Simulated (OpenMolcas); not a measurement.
**Pm²⁺ among point charges: CASSCF levels and susceptibility**

Aim: the splitting of the states of Pm²⁺ in the field of 3 point charges, its lowest levels with spin-orbit coupling and its magnetic susceptibility.

Method: state-averaged CASSCF, spin-orbit coupling by RASSI with atomic mean-field integrals. Code: OpenMolcas 26.06.

## 1. What is computed

| Quantity | Value |
| --- | --- |
| Species | Pm²⁺ (promethium, Z = 61, 59 electrons) |
| Basis | ANO-RCC-VDZP [7s6p4d2f1g], 68 functions |
| Scalar Hamiltonian | DKH2, point nucleus |
| Inactive shells | 1s 2s 2p 3s 3p 3d 4s 4p 4d 5s 5p |
| Active space | 5 electrons in 7 orbitals (4f) |
| Some configurations of this space | 4f⁵ |
| Orbitals | optimised for the highest spin of each parity, averaged over all roots |

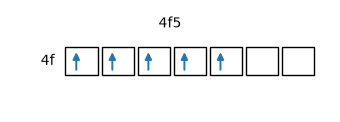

The shells outside the core, filled by Hund's rule for the drawing.

The ion sits among 3 point charges of -1 e arranged as a planar triangle (D3h), 2.8 Å from the ion.

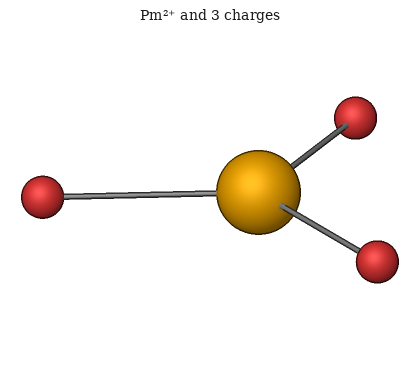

The ion and the point charges (red).

Each step is its own input file, run in one work folder so that later steps find the files of earlier ones. Labels, J, g values, rates, χT and fits are worked out afterwards by a script from the matrices that RASSI stores.

## 2. GATEWAY and SEWARD: basis and integrals

The input, a.inp:

```
&GATEWAY
Coord
1

Pm 0.0 0.0 0.0
Basis=ANO-RCC-VDZP
Group=NoSym
NoMove
AngMom=0.0 0.0 0.0
AMFI
XField
3 Angstrom 0
2.800000 0.000000 0.000000 -1.000000
-1.400000 2.424871 0.000000 -1.000000
-1.400000 -2.424871 0.000000 -1.000000
&SEWARD
```

Command:

```sh
> OMP_NUM_THREADS=1 MOLCAS_MEM=2252 MOLCAS_PROJECT=a pymolcas a.inp > a.log
```

Standard output:

```text
Basis set label: PM.ANO-RCC...7S6P4D2F1G.

      Electronic valence basis set:
      ------------------
      Associated Effective Charge  61.000000 au
      Associated Actual Charge     61.000000 au
      Nuclear Model: Point charge

      Shell  nPrim  nBasis  Cartesian Spherical Contaminant
         s      25       7        X
         p      22       6        X
         d      15       4                 X
         f      11       2                 X
         g       4       1                 X
                  Relativistic Douglas-Kroll-Hess integrals:
                    - DKH order of Hamiltonian: 2
                    - DKH order of Properties : 0
                  Atomic mean-field integrals
```

## 3. CASSCF: sextets, 21 roots

The input, a.inp:

```
&RASSCF
FileOrb=start.orb
Symmetry=1
Spin=6
nActEl=5 0 0
Inactive=27
Ras2=7
CIRoot=21 21 1
SDav=21
CIMx=300
Iter=120 100
PrWF=0.3
OrbListing=Nothing
MaxOrb=0
>>> COPY $Project.JobIph JOB001
```

Command:

```sh
> OMP_NUM_THREADS=1 MOLCAS_MEM=2252 MOLCAS_PROJECT=a pymolcas a.inp > a.log
```

start.orb holds the contracted functions of the basis, ordered by shell, or the orbitals of the step before.

Standard output, cut to the lines that bear on the results:

```text
[...]
      Number of active orbitals                  7
[...]
      Spin quantum number                      2.5
[...]
      Active orbitals                            7
[...]
      Number of CSFs                            21
      Number of root(s) required                21
[...]
      Convergence after 12 iterations
[...]
      Natural orbitals and occupation numbers for root  1
      sym 1:   0.501944   0.501944   1.000000   0.999999   0.999999   0.498056   0.498056
      Natural orbitals and occupation numbers for root  2
      sym 1:   0.501944   0.498056   0.999999   0.999999   1.000000   0.501944   0.498056
      Natural orbitals and occupation numbers for root  3
      sym 1:   0.506250   1.000000   0.493790   0.999960   0.506250   0.999960   0.493790
::    RASSCF root number  1 Total energy: -10012.76947284
::    RASSCF root number  2 Total energy: -10012.76947284
::    RASSCF root number  3 Total energy: -10012.76807756
[...]
::    RASSCF root number 18 Total energy: -10012.73827850
::    RASSCF root number 19 Total energy: -10012.64211917
::    RASSCF root number 20 Total energy: -10012.63765840
::    RASSCF root number 21 Total energy: -10012.63765840
```

## 4. CASSCF: quartets, 162 roots

The input, a.inp:

```
&RASSCF
FileOrb=start.orb
Symmetry=1
Spin=4
nActEl=5 0 0
Inactive=27
Ras2=7
CIRoot=162 162 1
SDav=224
CIMx=300
Iter=120 100
PrWF=0.3
OrbListing=Nothing
MaxOrb=0
CIOnly
>>> COPY $Project.JobIph JOB002
```

Command:

```sh
> OMP_NUM_THREADS=1 MOLCAS_MEM=2252 MOLCAS_PROJECT=a pymolcas a.inp > a.log
```

Standard output, cut to the lines that bear on the results:

```text
[...]
      Number of active orbitals                  7
[...]
      Spin quantum number                      1.5
[...]
      Active orbitals                            7
[...]
      Number of CSFs                           224
      Number of root(s) required               162
[...]
      Natural orbitals and occupation numbers for root  1
      sym 1:   0.615982   0.565546   0.808172   1.023227   0.808172   0.565546   0.613356
      Natural orbitals and occupation numbers for root  2
      sym 1:   0.615761   0.565547   0.808170   1.023228   0.808170   0.565547   0.613577
      Natural orbitals and occupation numbers for root  3
      sym 1:   0.576364   0.815085   0.762991   0.812944   0.762991   0.696197   0.573429
::    RASSCF root number  1 Total energy: -10012.67788809
::    RASSCF root number  2 Total energy: -10012.67788807
::    RASSCF root number  3 Total energy: -10012.67737256
[...]
::    RASSCF root number 27 Total energy: -10012.67549244
::    RASSCF root number 28 Total energy: -10012.67549244
::    RASSCF root number 29 Total energy: -10012.67539664
::    RASSCF root number 30 Total energy: -10012.67539664
```

CIOnly: the orbitals of an earlier block are kept, and only the CI is solved.

## 5. CASSCF: doublets, 162 roots

The input, a.inp:

```
&RASSCF
FileOrb=start.orb
Symmetry=1
Spin=2
nActEl=5 0 0
Inactive=27
Ras2=7
CIRoot=162 162 1
SDav=490
CIMx=300
Iter=120 100
PrWF=0.3
OrbListing=Nothing
MaxOrb=0
CIOnly
>>> COPY $Project.JobIph JOB003
```

Standard output, cut to the lines that bear on the results:

```text
[...]
      Number of active orbitals                  7
[...]
      Spin quantum number                      0.5
[...]
      Active orbitals                            7
[...]
      Number of CSFs                           490
      Number of root(s) required               162
[...]
      Natural orbitals and occupation numbers for root  1
      sym 1:   0.638141   0.868024   0.676320   0.891804   0.675786   0.645770   0.604155
      Natural orbitals and occupation numbers for root  2
      sym 1:   0.638141   0.891804   0.675783   0.868024   0.676323   0.645770   0.604155
      Natural orbitals and occupation numbers for root  3
      sym 1:   0.677478   0.888673   0.532614   0.859713   0.556975   0.878168   0.606380
::    RASSCF root number  1 Total energy: -10012.63139265
::    RASSCF root number  2 Total energy: -10012.63139265
::    RASSCF root number  3 Total energy: -10012.63138038
[...]
::    RASSCF root number 27 Total energy: -10012.62487194
::    RASSCF root number 28 Total energy: -10012.62470269
::    RASSCF root number 29 Total energy: -10012.62470269
::    RASSCF root number 30 Total energy: -10012.62458506
```

CIOnly: the orbitals of an earlier block are kept, and only the CI is solved.

## 6. State interaction with spin-orbit coupling

The input, a.inp:

```
&RASSI
NrOfJobIphs=3 21 108 40
1 2 3 4 5 6 7 8 9 10 11 12 13 14 15 16 17 18 19 20 21
1 2 3 4 5 6 7 8 9 10 11 12 13 14 15 16 17 18 19 20 21 22 23 24 25 26 27
28 29 30 31 32 33 34 35 36 37 38 39 40 41 42 43 44 45 46 47 48 49 50 51
52 53 54 55 56 57 58 59 60 61 62 63 64 65 66 67 68 69 70 71 72 73 74 75
76 77 78 79 80 81 82 83 84 85 86 87 88 89 90 91 92 93 94 95 96 97 98 99
100 101 102 103 104 105 106 107 108
1 2 3 4 5 6 7 8 9 10 11 12 13 14 15 16 17 18 19 20 21 22 23 24 25 26 27
28 29 30 31 32 33 34 35 36 37 38 39 40
IphNames
JOB001
JOB002
JOB003
EJob
SpinOrbit
DIPRint=1.0
SOCoupling=1000.0
Subsets=2
Property=9
'ANGMOM' 1 'ANGMOM' 2 'ANGMOM' 3 'MLTPL  1' 1 'MLTPL  1' 2 'MLTPL  1' 3
'AMFI' 1 'AMFI' 2 'AMFI' 3
SOProperty=3
'ANGMOM' 1 'ANGMOM' 2 'ANGMOM' 3
```

Standard output:

```text
SPIN-FREE ENERGIES:
  (Shifted by EMIN (a.u.) =     -10012.7694728388)

 SF State       Relative EMIN(au)   Rel lowest level(eV)    D:o, cm**(-1)      L_eff

     1             0.0000000000        0.0000000000              0.0000         5.0
     2             0.0000000000        0.0000000000              0.0000         5.0
     3             0.0013952776        0.0379674364            306.2280         5.0
     4             0.0013952776        0.0379674364            306.2280         5.0
     5             0.0026234784        0.0713884842            575.7870         5.0
     6             0.0026673443        0.0725821364            585.4144         5.0
     7             0.0035916074        0.0977326171            788.2667         5.0
     8             0.0035916074        0.0977326171            788.2667         5.0
     9             0.0041783668        0.1136991515            917.0455         5.0
    10             0.0041783668        0.1136991515            917.0455         5.0
    11             0.0043769495        0.1191028633            960.6294         5.0
    12             0.0290488855        0.7904604432           6375.4934         3.0
    13             0.0293113600        0.7976027382           6433.0999         3.0
    14             0.0293113600        0.7976027382           6433.0999         3.0
    15             0.0300010117        0.8163691170           6584.4610         3.0
    16             0.0300010117        0.8163691170           6584.4610         3.0
    17             0.0311881005        0.8486714484           6844.9969         3.0
    18             0.0311943369        0.8488411508           6846.3656         3.0
    22             0.0915847513        2.4921480414          20100.5295         6.0
    23             0.0915847679        2.4921484927          20100.5332         6.0
    24             0.0921002738        2.5061761241          20213.6736         6.0
    25             0.0921002738        2.5061761241          20213.6736         6.0
    26             0.0926416795        2.5209085245          20332.4985         6.0
    27             0.0926416795        2.5209085245          20332.4985         6.0
    28             0.0931312162        2.5342294962          20439.9393         6.0
    29             0.0931590767        2.5349876191          20446.0540         6.0
    30             0.0933461758        2.5400788440          20487.1175         3.1
    31             0.0933808062        2.5410211850          20494.7180         3.1
    32             0.0934229681        2.5421684698          20503.9715         9.0
    33             0.0934409438        2.5426576118          20507.9167         9.0
    34             0.0934409438        2.5426576118          20507.9167         9.0
    35             0.0934788143        2.5436881205          20516.2283         8.2
    36             0.0934788143        2.5436881205          20516.2283         8.2
    37             0.0935654935        2.5460467839          20535.2522         6.4
    38             0.0935654935        2.5460467839          20535.2522         6.4
    39             0.0936056156        2.5471385607          20544.0580         9.0
    40             0.0936322476        2.5478632557          20549.9030         4.2
    41             0.0936322476        2.5478632557          20549.9030         4.2
    42             0.0936429823        2.5481553597          20552.2590         9.0
    43             0.0938054236        2.5525756127          20587.9108         9.0
Eigenvalues of complex Hamiltonian:
   -----------------------------------
  (Shifted by EMIN (a.u.) =     -10012.7694728388)

 SO State       Relative EMIN(au)   Rel lowest level(eV)    D:o, cm**(-1)     J-value

     1            -0.0152509660        0.0000000000              0.0000         1.3
     2            -0.0152509660        0.0000000000              0.0000         1.3
     3            -0.0133184528        0.0525863646            424.1376         2.2
     4            -0.0133184528        0.0525863646            424.1376         2.2
     5            -0.0120539304        0.0869957720            701.6682         2.5
     6            -0.0120539304        0.0869957720            701.6682         2.5
     7            -0.0112158206        0.1098019009            885.6121         1.5
     8            -0.0112158206        0.1098019009            885.6121         1.5
     9            -0.0097744499        0.1490235970           1201.9564         2.6
    10            -0.0097744499        0.1490235970           1201.9564         2.6
    11            -0.0088870602        0.1731706999           1396.7159         3.2
    12            -0.0088870602        0.1731706999           1396.7159         3.2
    13            -0.0085822046        0.1814662427           1463.6240         3.5
    14            -0.0085822046        0.1814662427           1463.6240         3.5
    15            -0.0066671911        0.2335764165           1883.9208         1.8
    16            -0.0066671911        0.2335764165           1883.9208         1.8
    17            -0.0054829894        0.2658001845           2143.8231         3.1
    18            -0.0054829894        0.2658001845           2143.8231         3.1
    19            -0.0046864525        0.2874750595           2318.6427         3.8
    20            -0.0046864525        0.2874750595           2318.6427         3.8
    21            -0.0042447311        0.2994949105           2415.5894         4.3
    22            -0.0042447311        0.2994949105           2415.5894         4.3
    23            -0.0040580974        0.3045734709           2456.5507         4.5
    24            -0.0040580974        0.3045734709           2456.5507         4.5
    25            -0.0017002260        0.3687344211           2974.0437         2.0
    26            -0.0017002260        0.3687344211           2974.0437         2.0
    27            -0.0006355867        0.3977047319           3207.7050         3.5
    28            -0.0006355867        0.3977047319           3207.7050         3.5
    29             0.0001620360        0.4194091506           3382.7629         4.4
    30             0.0001620360        0.4194091506           3382.7629         4.4
    31             0.0007112628        0.4343543754           3503.3043         4.9
    32             0.0007112628        0.4343543754           3503.3043         4.9
    33             0.0010467184        0.4434825860           3576.9283         5.3
    34             0.0010467184        0.4434825860           3576.9283         5.3
    35             0.0012046355        0.4477797285           3611.5871         5.5
    36             0.0012046355        0.4477797285           3611.5871         5.5
    37             0.0035712712        0.5121791677           4131.0036         2.1
    38             0.0035712712        0.5121791677           4131.0036         2.1
    39             0.0045829611        0.5397086513           4353.0438         3.8
    40             0.0045829611        0.5397086513           4353.0438         3.8
    41             0.0054173865        0.5624145252           4536.1791         4.8
Weights of the five most important spin-orbit-free states for each spin-orbit state.

 SO State  Total energy (au)           Spin-free states, spin, and weights
 -------------------------------------------------------------------------------------------------------
    1        -0.015251       2 2.5  0.3567    1 2.5  0.3567    3 2.5  0.0995    4 2.5  0.0995    5 2.5  0.0255
    2        -0.015251       2 2.5  0.3567    1 2.5  0.3567    3 2.5  0.0995    4 2.5  0.0995    5 2.5  0.0255
    3        -0.013318       3 2.5  0.2275    4 2.5  0.2275    5 2.5  0.1514    6 2.5  0.1501    7 2.5  0.0718
    4        -0.013318       3 2.5  0.2275    4 2.5  0.2275    5 2.5  0.1514    6 2.5  0.1501    7 2.5  0.0718
    5        -0.012054      11 2.5  0.1658    9 2.5  0.1628   10 2.5  0.1628    7 2.5  0.1464    8 2.5  0.1464
    6        -0.012054      11 2.5  0.1658    9 2.5  0.1628   10 2.5  0.1628    7 2.5  0.1464    8 2.5  0.1464
    7        -0.011216       2 2.5  0.2980    1 2.5  0.2980    3 2.5  0.1408    4 2.5  0.1408    5 2.5  0.0440
    8        -0.011216       2 2.5  0.2980    1 2.5  0.2980    3 2.5  0.1408    4 2.5  0.1408    5 2.5  0.0440
    9        -0.009774       6 2.5  0.1584    5 2.5  0.1574    7 2.5  0.1034    8 2.5  0.1034    2 2.5  0.0979
   10        -0.009774       6 2.5  0.1584    5 2.5  0.1574    7 2.5  0.1034    8 2.5  0.1034    2 2.5  0.0979
   11        -0.008887      11 2.5  0.1987   10 2.5  0.1673    9 2.5  0.1673    3 2.5  0.1466    4 2.5  0.1466
   12        -0.008887      11 2.5  0.1987   10 2.5  0.1673    9 2.5  0.1673    3 2.5  0.1466    4 2.5  0.1466
```

These steps took 79 s in all on 1 thread of Arm Neoverse V1, shared host.

States without spin-orbit coupling:

```
  state  degeneracy  E (cm-1)  free-ion L (%)
     6E           2         0         H (100)
     6E           2       306         H (100)
    6A2           1       576         H (100)
    6A1           1       585         H (100)
     6E           2       788         H (100)
     6E           2       917         H (100)
    6A2           1       961         H (100)
    6A2           1      6375          F (99)
     6E           2      6433         F (100)
     6E           2      6584         F (100)
    6A2           1      6845         F (100)
    6A1           1      6846         F (100)
quartet           2     20101         I (100)
     4E           2     20214         I (100)
     4E           2     20332          I (99)
    4A1           1     20440          I (98)
    4A2           1     20446          I (98)
    4A1           1     20487          F (88)
    4A2           1     20495          F (89)
    4A2           1     20504         M (100)
     4E           2     20508         M (100)
     4E           2     20516          M (72)
     4E           2     20535          I (47)
    4A1           1     20544          M (98)
```

With spin-orbit coupling:

| E (cm-1) | Degeneracy | Label | 2S+1 | J | abs mJ (%) | g |
| --- | --- | --- | --- | --- | --- | --- |
| 0.0 | 2 | E1/2 | 6 | 2.56 | 5/2 (100) | 0.01 0.01 0.73 |
| 424.1 | 2 | E3/2 | 6 | 2.57 | 3/2 (100) | 0.00 0.00 0.25 |
| 701.7 | 2 | E1/2 | 6 | 2.52 | 1/2 (100) | 0.36 1.12 1.12 |
| 885.6 | 2 | E1/2 | 6 | 3.55 | 7/2 (100) | 0.04 0.04 5.06 |
| 1202 | 2 | E1/2 | 6 | 3.52 | 5/2 (100) | 0.05 0.05 3.73 |
| 1397 | 2 | E3/2 | 6 | 3.48 | 3/2 (100) | 0.00 0.00 2.62 |
| 1464 | 2 | E1/2 | 6 | 3.49 | 1/2 (100) | 1.10 3.71 3.71 |
| 1884 | 2 | E3/2 | 6 | 4.54 | 9/2 (100) | 0.00 0.00 9.07 |
| 2144 | 2 | E1/2 | 6 | 4.51 | 7/2 (100) | 0.05 0.05 7.31 |
| 2319 | 2 | E1/2 | 6 | 4.48 | 5/2 (100) | 0.07 0.07 5.54 |
| 2416 | 2 | E3/2 | 6 | 4.48 | 3/2 (100) | 0.00 0.00 3.52 |
| 2457 | 2 | E1/2 | 6 | 4.49 | 1/2 (100) | 1.20 5.60 5.60 |
| 2974 | 2 | E1/2 | 6 | 5.52 | 11/2 (100) | 0.00 0.00 12.84 |
| 3208 | 2 | E3/2 | 6 | 5.50 | 9/2 (100) | 0.00 0.00 10.75 |
| 3383 | 2 | E1/2 | 6 | 5.49 | 7/2 (100) | 0.20 0.20 8.60 |
| 3503 | 2 | E1/2 | 6 | 5.48 | 5/2 (100) | 0.20 0.20 6.30 |
| 3577 | 2 | E3/2 | 6 | 5.49 | 3/2 (100) | 0.00 0.00 3.85 |
| 3612 | 2 | E1/2 | 6 | 5.49 | 1/2 (100) | 1.30 7.37 7.37 |
| 4131 | 2 | E1/2 | 6 | 6.51 | 13/2 (100) | 0.00 0.00 16.45 |
| 4353 | 2 | E1/2 | 6 | 6.50 | 11/2 (100) | 0.00 0.00 14.13 |
| 4536 | 2 | E3/2 | 6 | 6.49 | 9/2 (100) | 0.00 0.00 11.76 |
| 4679 | 2 | E1/2 | 6 | 6.48 | 7/2 (100) | 0.29 0.29 9.28 |
| 4782 | 2 | E1/2 | 6 | 6.48 | 5/2 (100) | 0.29 0.29 6.71 |
| 4848 | 2 | E3/2 | 6 | 6.49 | 3/2 (100) | 0.00 0.00 4.06 |

The table of states holds 24 of 106 computed; the rest, higher up, is left out. Labels of spin-orbit levels are those of the rotation subgroup (D3 for D3h). Principal g values are given for doublets only; a zero marks a field direction without first-order Zeeman splitting.

Powder χT (cm³ K/mol): 0.02 at 2 K, 0.02 at 5 K, 0.03 at 10 K, 0.04 at 20 K, 0.08 at 50 K, 0.14 at 100 K, 0.20 at 150 K, 0.26 at 200 K, 0.32 at 250 K, 0.38 at 300 K.

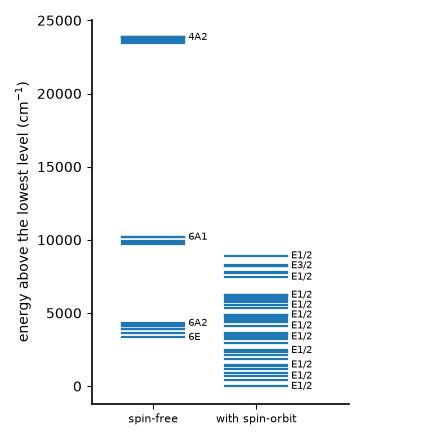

The states in the field without (left) and with (right) spin-orbit coupling.

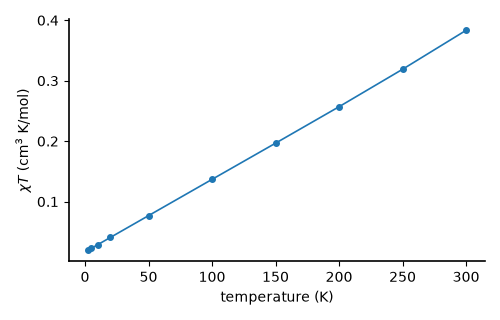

χT against temperature.

Stevens parameters of the J = 5/2 multiplet, 702 cm⁻¹ wide (cm⁻¹): B20 = -3.846e+01, B40 = 1.559e-01.

Orbitals of the lowest block (energies include the constant potential of the surroundings):

```
shell     space  energy (hartree)  mean occupation  ⟨r²⟩ (bohr²)
   1s  inactive        -1666.6912            2.000      0.000698
   2s  inactive         -275.2104            2.000        0.0115
   2p  inactive         -245.9995            6.000       0.00920
   3s  inactive          -61.6986            2.000        0.0769
   3p  inactive          -52.2717            6.000        0.0769
   3d  inactive          -39.1323           10.000        0.0653
   4s  inactive          -12.9545            2.000         0.397
   4p  inactive           -9.7524            6.000         0.448
   4d  inactive           -5.0670           10.000         0.554
   4f      RAS2                              5.000          1.19
   5s  inactive           -1.7998            2.000          2.43
   5p  inactive           -0.9389            6.000          3.28
```

## 7. Outcome

| quantity | value |
| --- | --- |
| method | CASSCF |
| spin-free ground state | 6E, 2-fold in its orbital part |
| first state of the same spin within the active space | 6E at 306 cm⁻¹ |
| lowest level | 2-fold E1/2, g = 0.01, 0.01, 0.73 |
| next level | 424.1 cm⁻¹ |
| χT at 300 K | 0.38 cm³ K/mol |
| effective moment at 300 K | 1.75 μB |

The spin-free ground state (6E) comes to 100 % from free-ion H terms and keeps the highest spin of the shell. The quartets, doublets rest on orbitals optimised for another spin in at least one step, which raises them against the optimised states. Not all states of the active space went into the spin-orbit step. High states of lower spin are left out of the spin-orbit mixing, and CASSCF puts spin-flip levels too high. Point charges carry no covalency, so the field is a model and not that of real ligands.
